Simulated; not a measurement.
**Geometry relaxation of HF**

HF, computed with RKS PBE0-D4/def2-TZVP.

Figures and captions count atoms from 1; the log counts them from 0 in places.

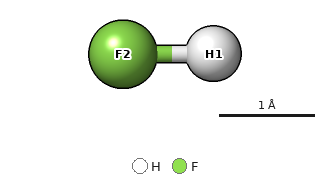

Figure 1. The input geometry (ball-and-stick view, seen on its broad side; atoms are numbered from 1 in the order of the input).

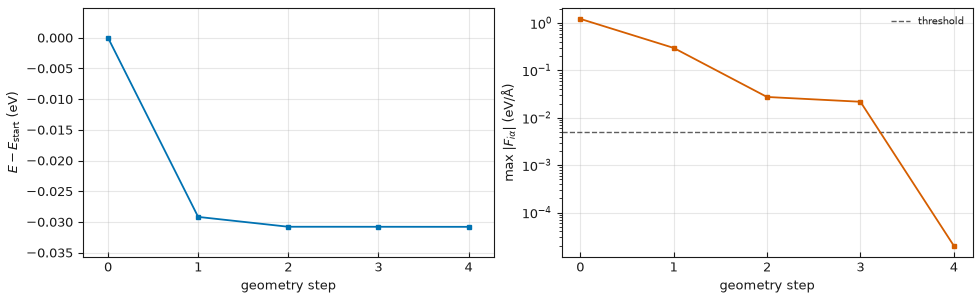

Figure 2. Progress of the relaxation, step by step (the first geometry is step 0 here and step 1 in the log).

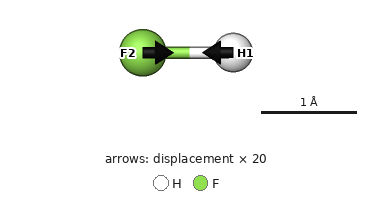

Figure 3. The starting structure with the displacements as black arrows, magnified 20 times (ball-and-stick view, seen on its broad side). The two geometries are laid on each other by the best rigid fit. Over 4 geometry steps the energy falls by 0.031 eV. The largest force component goes from 1.2 to under 0.0001 eV/Å. The largest moves after the best rigid fit, 0.017 Å, are those of H1 and F2. Largest moves by element: F 0.017 Å, H 0.017 Å. Distances before and after: H1–F2 0.953 → 0.920 Å. (Atoms are counted from 1 in the order of the input.)

The input that produced these results follows, with the program's output.

Input file
```yaml
crystal:
  periodic: [false, false, false]
  atoms:
    - {symbol: H, position_ang: [1.167722, 0.180765, 1.284052]}
    - {symbol: F, position_ang: [1.823462, -0.454723, 1.557403]}
basis:
  gaussian: {orbitals: def2-TZVP}
hamiltonian: {xc: pbe0, dispersion: d4}
relax: {f_tol: 0.005, max_steps: 200}
```

Run as:
```bash
dft run in.yaml --threads 8 --pin off --events-out ev --progress --plain --max-ram 19148MiB
```

The program's output
```
Functional definition: PBE0
  name "PBE0"
  cite "Adamo & Barone, J. Chem. Phys. 110, 6158 (1999) doi:10.1063/1.478522"
  cite "Perdew, Burke & Ernzerhof, Phys. Rev. Lett. 77, 3865 (1996) doi:10.1103/PhysRevLett.77.3865"
  parent pbe
  parameter a = 0.25
  parameter kappa = 0.804
  parameter beta = 0.06672455060314922
  exchange = (1 - a)*pbe_x(kappa = kappa, mu = beta*pi^2/3) + a*exact_x
  correlation = pbe_c(beta = beta)
200 factors; their error is unknown
mean field evaluation 1: about -2730.3839 eV, gradient 3.1e1 eV
mean field evaluation 2: about -2728.9904 eV, gradient 4.6e1 eV
mean field evaluation 4: about -2731.7583 eV, gradient 1.4e-1 eV
mean field evaluation 8: about -2731.7709 eV, gradient 1.3e-3 eV
mean field -2731.77089970 eV, -100.3907289033 hartree, gradient 7.2e-6 eV, S^2 0.000000; 0 other end points of the search recorded, 0 dependent functions left out
the calculation of the forces begins
reference -2731.77090860 eV, -100.3907292304 hartree; 5, 5 occupied and 32, 32 virtual orbitals, 200 factors
relax step   1: F+E_penalty+E_count = -2731.77242384 eV  Δ(F+E_penalty+E_count) = +0.000e0 eV  max|allowed force component| = 1.229e0 eV/Å  Δτ_max = 0.0000 Å  (21 SCF iters, accepted)
these checks for a lower state are left out or cut short: starts, cluster_reference, orbital_swaps, neighbouring_geometries, increment
200 factors; their error is unknown
mean field evaluation 16: about -2731.8001 eV, gradient 1.9e-1 eV
mean field -2731.80008038 eV, -100.3918012734 hartree, gradient 2.5e-5 eV, S^2 0.000000; 0 other end points of the search recorded, 0 dependent functions left out
the calculation of the forces begins
reference -2731.80008893 eV, -100.3918015875 hartree; 5, 5 occupied and 32, 32 virtual orbitals, 200 factors
relax step   2: F+E_penalty+E_count = -2731.80159609 eV  Δ(F+E_penalty+E_count) = -2.917e-2 eV  max|allowed force component| = 2.995e-1 eV/Å  Δτ_max = 0.0129 Å  (24 SCF iters, accepted)
these checks for a lower state are left out or cut short: starts, cluster_reference, orbital_swaps, neighbouring_geometries, increment
200 factors; their error is unknown
mean field -2731.80168697 eV, -100.3918603146 hartree, gradient 2.5e-5 eV, S^2 0.000000; 0 other end points of the search recorded, 0 dependent functions left out
the calculation of the forces begins
reference -2731.80169540 eV, -100.3918606243 hartree; 5, 5 occupied and 32, 32 virtual orbitals, 200 factors
relax step   3: F+E_penalty+E_count = -2731.80320005 eV  Δ(F+E_penalty+E_count) = -1.604e-3 eV  max|allowed force component| = 2.759e-2 eV/Å  Δτ_max = 0.0040 Å  (25 SCF iters, accepted)
these checks for a lower state are left out or cut short: starts, cluster_reference, orbital_swaps, neighbouring_geometries, increment
200 factors; their error is unknown
mean field evaluation 32: about -2731.8017 eV, gradient 1.9e-1 eV
mean field -2731.80169145 eV, -100.3918604792 hartree, gradient 2.5e-5 eV, S^2 0.000000; 0 other end points of the search recorded, 0 dependent functions left out
the calculation of the forces begins
reference -2731.80169990 eV, -100.3918607896 hartree; 5, 5 occupied and 32, 32 virtual orbitals, 200 factors
relax step   4: F+E_penalty+E_count = -2731.80320492 eV  Δ(F+E_penalty+E_count) = -4.869e-6 eV  max|allowed force component| = 2.187e-2 eV/Å  Δτ_max = 0.0006 Å  (25 SCF iters, accepted)
these checks for a lower state are left out or cut short: starts, cluster_reference, orbital_swaps, neighbouring_geometries, increment
200 factors; their error is unknown
mean field -2731.80169997 eV, -100.3918607921 hartree, gradient 2.5e-5 eV, S^2 0.000000; 0 other end points of the search recorded, 0 dependent functions left out
the calculation of the forces begins
reference -2731.80170840 eV, -100.3918611022 hartree; 5, 5 occupied and 32, 32 virtual orbitals, 200 factors
relax step   5: F+E_penalty+E_count = -2731.80321326 eV  Δ(F+E_penalty+E_count) = -8.342e-6 eV  max|allowed force component| = 1.971e-5 eV/Å  Δτ_max = 0.0003 Å  (24 SCF iters, accepted)
200 factors; their error is unknown
mean field evaluation 64: about -2731.8017 eV, gradient 6.9e-6 eV
mean field -2731.80169997 eV, -100.3918607921 hartree, gradient 2.5e-5 eV, S^2 0.000000; 1 other end points of the search recorded, 0 dependent functions left out
the calculation of the forces begins
reference -2731.80170840 eV, -100.3918611022 hartree; 5, 5 occupied and 32, 32 virtual orbitals, 200 factors
Total energy: -2731.80322170 eV, -100.3919167147 hartree
Atom 0 at     1.179118     0.169721     1.288803 Å, force     0.000020    -0.000019     0.000008 eV/Å
Atom 1 at     1.812066    -0.443679     1.552652 Å, force    -0.000020     0.000019    -0.000008 eV/Å
Dipole moment:    -0.275746     0.267230    -0.114947 e Å
```

Trajectory as extended XYZ (Å, eV, eV/Å), 5 frames, from step=1 to step=5
```
2
Properties=species:S:1:pos:R:3:forces:R:3 step=1 energy=-2731.77242
H     1.1677    0.1808    1.2841    1.2289  -1.1910   0.5123
F     1.8235   -0.4547    1.5574   -1.2289   1.1910  -0.5123
2
Properties=species:S:1:pos:R:3:forces:R:3 step=2 energy=-2731.80160
H     1.1766    0.1722    1.2877    0.2995  -0.2902   0.1248
F     1.8146   -0.4461    1.5537   -0.2995   0.2902  -0.1248
2
Properties=species:S:1:pos:R:3:forces:R:3 step=3 energy=-2731.80320
H     1.1793    0.1695    1.2889   -0.0276   0.0267  -0.0115
F     1.8118   -0.4435    1.5526    0.0276  -0.0267   0.0115
2
Properties=species:S:1:pos:R:3:forces:R:3 step=4 energy=-2731.80321
H     1.1789    0.1699    1.2887    0.0219  -0.0212   0.0091
F     1.8122   -0.4439    1.5527   -0.0219   0.0212  -0.0091
2
Properties=species:S:1:pos:R:3:forces:R:3 step=5 energy=-2731.80321
H     1.1791    0.1697    1.2888    0.0000   0.0000   0.0000
F     1.8121   -0.4437    1.5527    0.0000   0.0000   0.0000
```

Results in brief

```tsv
quantity	value
outcome	converged
total energy	−2731.8032 eV
mean-field energy	−2731.8017 eV
dispersion energy	−0.0015 eV
SCF solution under orbital rotations	stable
largest force (length of the vector) at the end	under 0.001 eV/Å
dipole moment	1.93 D
hardware	8 threads of Arm Neoverse V1, 23 GiB of memory available, shared host
peak memory	0.56 GiB
```

Timing: the PBE0-D4/def2-TZVP relaxation behind this (2 atoms in its input) took 0.5 s (wall time) on 8 threads of Arm Neoverse V1. The machine was shared, so the time is rough. The program was a development build.
